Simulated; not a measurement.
# C3H6Si: a spread of methods and bases, part 2 of 2

Gaussian basis; the settings change from run to run. The steps go on from the part before.

## Step 7: rPW86-PBE/6-31G*

This run has charge +1, multiplicity 2, restricted open-shell orbitals, density fitting with def2-universal-jkfit, D3(BJ) with three-body dispersion, high accuracy.

in.yaml

```yaml
crystal:
  periodic: [false, false, false]
  atoms:
    - {symbol: C, position_ang: [-0.807644, 0.812867, -1.077890]}
    - {symbol: C, position_ang: [-0.067402, -0.015070, -0.102777]}
    - {symbol: C, position_ang: [0.143398, -1.307896, 0.138532]}
    - {symbol: Si, position_ang: [1.003298, -0.274353, 1.340087]}
    - {symbol: H, position_ang: [-1.334721, 0.201690, -1.815469]}
    - {symbol: H, position_ang: [-1.534710, 1.447331, -0.563808]}
    - {symbol: H, position_ang: [-0.123703, 1.484960, -1.603193]}
    - {symbol: H, position_ang: [-0.169252, -2.240286, -0.317580]}
    - {symbol: H, position_ang: [0.503698, -0.105137, 2.727654]}
    - {symbol: H, position_ang: [2.470136, -0.055207, 1.277341]}
basis:
  gaussian: {orbitals: "6-31G*", fitting: {mean_field: def2-universal-jkfit}}
total_charge: 1
magnetization: {spin_polarized: false, initial_magnetization: 1}
hamiltonian: {xc: {name: rPW86-PBE}, dispersion: d3bjatm}
accuracy: high
```

Run with:

```console
$ dft run in.yaml --threads 2 --pin off --events-out ev --progress --plain --max-ram 4352MiB
```

Output:

```text
Functional definition: rPW86-PBE
  name "rPW86-PBE"
  cite "Murray, Lee & Langreth, J. Chem. Theory Comput. 5, 2754 (2009) doi:10.1021/ct900365q"
  cite "Perdew, Burke & Ernzerhof, Phys. Rev. Lett. 77, 3865 (1996) doi:10.1103/PhysRevLett.77.3865"
  parent pbe
  exchange = rpw86_x
  correlation = pbe_c
461 factors; integrals over basis functions are off by at most 7.6e-2 eV
mean field evaluation 1: about -11066.6555 eV, gradient 8.7e1 eV
mean field evaluation 2: about -11066.6559 eV, gradient 8.7e1 eV
mean field evaluation 4: about -11088.7561 eV, gradient 2.3e1 eV
mean field evaluation 8: about -11089.6745 eV, gradient 7.9e0 eV
mean field evaluation 16: about -11090.2527 eV, gradient 1.9e-2 eV
mean field evaluation 32: about -11089.9081 eV, gradient 1.2e-2 eV
mean field evaluation 64: about -11090.0731 eV, gradient 5.0e0 eV
mean field -11090.25267723 eV, -407.5592686449 hartree, gradient 1.4e-8 eV, S^2 0.750000; 6 other end points of the search recorded, 0 dependent functions left out
reference -11090.25268936 eV, -407.5592690907 hartree; 19, 18 occupied and 57, 58 virtual orbitals, 461 factors
Total energy: -11090.44970261 eV, -407.5665091940 hartree
```

Run time: 17 s. Hardware: 2 threads of Arm Neoverse V2, shared host; peak memory 0.47 GiB.

## Step 8: SVWN5/def2-mTZVPP

in.yaml: that of step 7 with these lines changed.

```diff
@@ -14,6 +14,4 @@
 basis:
-  gaussian: {orbitals: "6-31G*", fitting: {mean_field: def2-universal-jkfit}}
-total_charge: 1
-magnetization: {spin_polarized: false, initial_magnetization: 1}
-hamiltonian: {xc: {name: rPW86-PBE}, dispersion: d3bjatm}
-accuracy: high
+  gaussian: {orbitals: def2-mTZVPP}
+hamiltonian: {xc: {name: SVWN5}}
+output: {forces: true}
```

Same command.

Output (excerpt; [...] marks lines left out):

```text
Functional definition: SVWN5
  name "SVWN5"
  cite "Dirac, Proc. Camb. Phil. Soc. 26, 376 (1930) doi:10.1017/S0305004100016108"
  cite "Slater, Phys. Rev. 81, 385 (1951) doi:10.1103/PhysRev.81.385"
  cite "Vosko, Wilk & Nusair, Can. J. Phys. 58, 1200 (1980) doi:10.1139/p80-159"
[...]
1144 factors; their error is unknown
[...]
mean field -11023.88977483 eV, -405.1204769642 hartree, gradient 5.5e-5 eV, S^2 0.000000; 0 other end points of the search recorded, 0 dependent functions left out
[...]
reference -11023.88981305 eV, -405.1204783688 hartree; 19, 19 occupied and 95, 95 virtual orbitals, 1144 factors
Total energy: -11023.88981305 eV, -405.1204783688 hartree
Atom 0 at    -0.807644     0.812867    -1.077890 Å, force     0.337489    -0.377524     0.444394 eV/Å
Atom 1 at    -0.067402    -0.015070    -0.102777 Å, force    -0.242162     0.050939    -0.326464 eV/Å
Atom 2 at     0.143398    -1.307896     0.138532 Å, force    -0.020078     0.341631    -0.015665 eV/Å
Atom 3 at     1.003298    -0.274353     1.340087 Å, force     0.106386     0.057086     0.146277 eV/Å
Atom 4 at    -1.334721     0.201690    -1.815469 Å, force    -0.155305    -0.196544    -0.217773 eV/Å
Atom 5 at    -1.534710     1.447331    -0.563808 Å, force    -0.208074     0.209721     0.151743 eV/Å
Atom 6 at    -0.123703     1.484960    -1.603193 Å, force     0.199211     0.220502    -0.148337 eV/Å
Atom 7 at    -0.169252    -2.240286    -0.317580 Å, force    -0.074169    -0.322279    -0.111662 eV/Å
Atom 8 at     0.503698    -0.105137     2.727654 Å, force    -0.095171     0.005071     0.129830 eV/Å
Atom 9 at     2.470136    -0.055207     1.277341 Å, force     0.151871     0.011397    -0.052343 eV/Å
Dipole moment:    -0.124778     0.078239    -0.166415 e Å
```

Run time: 1 s. Hardware: 2 threads of Arm Neoverse V2, shared host.

Largest force 0.674 eV/Å, dipole 1.07 D.

## Step 9: B3LYP5/cc-pVTZ

Options: atoms shaken by 0.15 Å, density fitting with cc-pVTZ-jkfit, high accuracy.

in.yaml

```yaml
crystal:
  periodic: [false, false, false]
  atoms:
    - {symbol: C, position_ang: [-0.745938, 0.623649, -1.062809]}
    - {symbol: C, position_ang: [-0.051679, 0.010965, 0.077046]}
    - {symbol: C, position_ang: [0.233700, -1.065372, 0.045589]}
    - {symbol: Si, position_ang: [0.907142, -0.329566, 1.252991]}
    - {symbol: H, position_ang: [-1.611682, 0.164293, -1.842026]}
    - {symbol: H, position_ang: [-1.584918, 1.350301, -0.699965]}
    - {symbol: H, position_ang: [-0.239486, 1.509406, -1.497683]}
    - {symbol: H, position_ang: [-0.244883, -2.078697, -0.314553]}
    - {symbol: H, position_ang: [0.508572, 0.101291, 2.849254]}
    - {symbol: H, position_ang: [2.169429, -0.042065, 1.180523]}
basis:
  gaussian: {orbitals: cc-pVTZ, fitting: {mean_field: cc-pVTZ-jkfit}}
hamiltonian: {xc: {name: B3LYP5}}
accuracy: high
output: {forces: true}
```

The command is unchanged.

Output (excerpt; [...] marks lines left out):

```text
Functional definition: B3LYP5
  name "B3LYP5"
  cite "Stephens, Devlin, Chabalowski & Frisch, J. Phys. Chem. 98, 11623 (1994) doi:10.1021/j100096a001"
  cite "Becke, Phys. Rev. A 38, 3098 (1988) doi:10.1103/PhysRevA.38.3098"
  cite "Lee, Yang & Parr, Phys. Rev. B 37, 785 (1988) doi:10.1103/PhysRevB.37.785"
  cite "Vosko, Wilk & Nusair, Can. J. Phys. 58, 1200 (1980) doi:10.1139/p80-159"
[...]
538 factors; integrals over basis functions are off by at most 7.5e-1 eV
[...]
mean field -11076.19623559 eV, -407.0427039423 hartree, gradient 8.7e-8 eV, S^2 0.000000; 0 other end points of the search recorded, 0 dependent functions left out
[...]
reference -11076.19628047 eV, -407.0427055919 hartree; 19, 19 occupied and 189, 189 virtual orbitals, 538 factors
Total energy: -11076.19628047 eV, -407.0427055919 hartree
Atom 0 at    -0.745938     0.623649    -1.062809 Å, force    -5.654447     4.483305    -1.168339 eV/Å
Atom 1 at    -0.051679     0.010965     0.077046 Å, force   -10.796944    21.811034    -9.672772 eV/Å
Atom 2 at     0.233700    -1.065372     0.045589 Å, force     0.354360   -28.885352    -3.924086 eV/Å
Atom 3 at     0.907142    -0.329566     1.252991 Å, force     4.664283     2.422959    15.395465 eV/Å
Atom 4 at    -1.611682     0.164293    -1.842026 Å, force     3.318580    -0.106979     1.759375 eV/Å
Atom 5 at    -1.584918     1.350301    -0.699965 Å, force     0.981648    -0.881036     0.507565 eV/Å
Atom 6 at    -0.239486     1.509406    -1.497683 Å, force     0.539255    -1.133852    -0.445071 eV/Å
Atom 7 at    -0.244883    -2.078697    -0.314553 Å, force     1.338639     2.202905    -0.235820 eV/Å
Atom 8 at     0.508572     0.101291     2.849254 Å, force     0.196989    -1.014002    -2.050140 eV/Å
Atom 9 at     2.169429    -0.042065     1.180523 Å, force     5.057636     1.101018    -0.166176 eV/Å
Dipole moment:    -0.153225    -0.062674    -0.232573 e Å
```

It took 6 s on 2 threads of Arm Neoverse V2, shared host.

Largest force 29.153 eV/Å, dipole 1.37 D.

## Step 10: B97M-V/STO-3G

in.yaml

```yaml
crystal:
  periodic: [false, false, false]
  atoms:
    - {symbol: C, position_ang: [-0.807644, 0.812867, -1.077890]}
    - {symbol: C, position_ang: [-0.067402, -0.015070, -0.102777]}
    - {symbol: C, position_ang: [0.143398, -1.307896, 0.138532]}
    - {symbol: Si, position_ang: [1.003298, -0.274353, 1.340087]}
    - {symbol: H, position_ang: [-1.334721, 0.201690, -1.815469]}
    - {symbol: H, position_ang: [-1.534710, 1.447331, -0.563808]}
    - {symbol: H, position_ang: [-0.123703, 1.484960, -1.603193]}
    - {symbol: H, position_ang: [-0.169252, -2.240286, -0.317580]}
    - {symbol: H, position_ang: [0.503698, -0.105137, 2.727654]}
    - {symbol: H, position_ang: [2.470136, -0.055207, 1.277341]}
basis:
  gaussian: {orbitals: STO-3G}
hamiltonian: {xc: {name: B97M-V}}
output: {forces: true}
```

Same command.

Output (excerpt; [...] marks lines left out):

```text
Functional definition: B97M-V
  name "B97M-V"
  cite "Mardirossian & Head-Gordon, J. Chem. Phys. 142, 074111 (2015) doi:10.1063/1.4907719"
  cite "Becke, J. Chem. Phys. 107, 8554 (1997) doi:10.1063/1.475007"
  cite "Vydrov & Van Voorhis, J. Chem. Phys. 133, 244103 (2010) doi:10.1063/1.3521275"
  # Of w^i u^j: cxij and so on, Table III.
[...]
  gx(w, u) = cx00 + cx01*u + cx02*u^2 + (cx10 + cx11*u)*w
  gss(w, u) = css00 + css02*u^2 + css10*w + (css32*w^3 + css42*w^4)*u^2
  gos(w, u) = cos00 + cos01*u + cos03*u^3 + cos10*w + cos32*w^3*u^2
[...]
      + integral(e_c_pw_mod_opposite_spin*gos(b97_w_opposite, b97_u_opposite)) + vv10(b, c)
383 factors; integrals over basis functions are off by at most 2.8e-5 eV
[...]
mean field -10953.87615618 eV, -402.5475239356 hartree, gradient 1.6e-5 eV, S^2 0.000000; 0 other end points of the search recorded, 0 dependent functions left out
[...]
Atom 0 at    -0.807644     0.812867    -1.077890 Å, force    -0.327277     0.611473    -0.421791 eV/Å
Atom 1 at    -0.067402    -0.015070    -0.102777 Å, force     0.679925    -0.603960     0.900717 eV/Å
Atom 2 at     0.143398    -1.307896     0.138532 Å, force     0.233722     0.244598     0.325121 eV/Å
Atom 3 at     1.003298    -0.274353     1.340087 Å, force     0.298110     0.128669     0.408608 eV/Å
Atom 4 at    -1.334721     0.201690    -1.815469 Å, force    -0.075754    -0.068616    -0.105411 eV/Å
Atom 5 at    -1.534710     1.447331    -0.563808 Å, force    -0.224049     0.130948     0.029741 eV/Å
Atom 6 at    -0.123703     1.484960    -1.603193 Å, force     0.090347     0.139129    -0.201818 eV/Å
Atom 7 at    -0.169252    -2.240286    -0.317580 Å, force    -0.025286    -0.314497    -0.045059 eV/Å
Atom 8 at     0.503698    -0.105137     2.727654 Å, force     0.231204    -0.119784    -0.855202 eV/Å
Atom 9 at     2.470136    -0.055207     1.277341 Å, force    -0.880943    -0.147961    -0.034908 eV/Å
Dipole moment:    -0.008646     0.075149    -0.009065 e Å
```

Run time: 3 s. Hardware: 2 threads of Arm Neoverse V2, shared host.

Largest force 1.280 eV/Å, dipole 0.37 D.

## Step 11: The runs in one table

```
                level  charge  multiplicity  geometry  functions  energy (eV)   time
       PBE0/def2-TZVP       0             1   relaxed        166   -11078.780   11 s
B2GP-PLYP/aug-pcseg-2       0             1    shaken        326   -11076.619   48 s
      SPW92/6-31++G**       0             1   relaxed        116   -11022.201  1.5 s
  r2SCANh/def2-mTZVPP       0             3   relaxed        114   -11078.144  9.5 s
    revPBE/cc-pVTZ-DK       0             1   relaxed        208   -11101.207   18 s
     rPW86-PBE/6-31G*       1             2   relaxed         76   -11090.450   17 s
    SVWN5/def2-mTZVPP       0             1   relaxed        114   -11023.890    1 s
       B3LYP5/cc-pVTZ       0             1    shaken        208   -11076.196    6 s
        B97M-V/STO-3G       0             1   relaxed         30   -10953.876    3 s
```

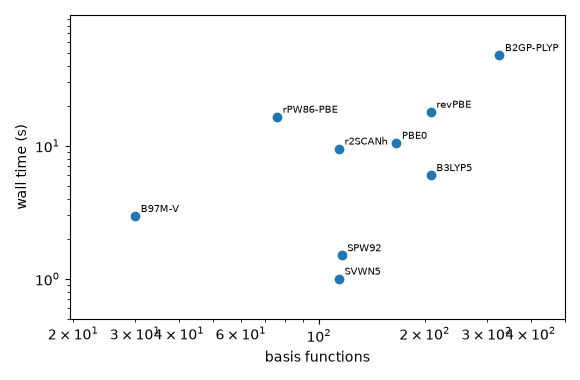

Wall time against the number of basis functions (shared host).

## Step 12: What came out

What follows sums up all 2 parts.

| quantity | value |
| --- | --- |
| runs | 9 |
| quickest | SVWN5/def2-mTZVPP, 1 s |
| slowest | B2GP-PLYP/aug-pcseg-2, 48 s |
| spread of total energies, same state and geometry | 147.3 eV |
| dipole, same state and geometry | 0.37 to 1.07 D |

In words: B2GP-PLYP/aug-pcseg-2 took 48 times as long as SVWN5/def2-mTZVPP. The jobs differ in tasks and options as well as level. Total energies at one charge and spin differ by 147 eV between levels, so only differences within one level mean anything. Some of these runs are scalar-relativistic and others not, which shifts the totals of all-electron atoms past neon by eV; core potentials, where a basis has them, take the core out of the total altogether. At the PBE0-D4/def2-TZVP geometry and in the same state, runs without warnings or point charges leave forces up to 1.28 eV/Å (B97M-V/STO-3G), against 29.2 eV/Å where the atoms were moved. At that geometry and state the dipole changes by 192 % between the lowest and highest value.
